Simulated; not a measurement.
# Vibrational modes of NbN

NbN, hexagonal, space group P6₃/mmc (No. 194), a = 2.959 Å and c = 5.507 Å. The arrows show how the atoms move in three of the vibrations at the zone centre; half a period later all arrows turn round. Modes computed with PBEsol by linear response, at the computed lattice constants.

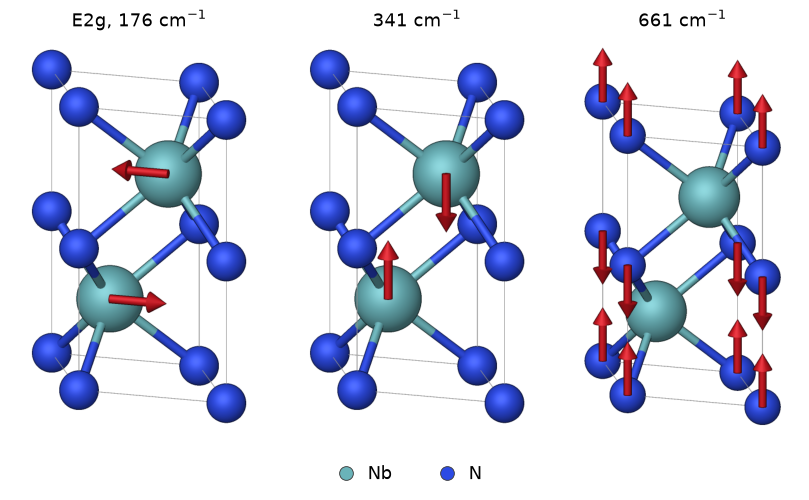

The E2g mode at 176 cm⁻¹ is twofold, so the motion can also point elsewhere; in it only Nb atoms move. The mode at 341 cm⁻¹: only Nb atoms move. The mode at 661 cm⁻¹: only N atoms move.

The run (DFPT phonons, PBEsol, NbN, 4 atoms, k-mesh 21×21×10, cutoff 420 eV) took 1.9 min on 4 threads of Arm Neoverse V2, shared host.
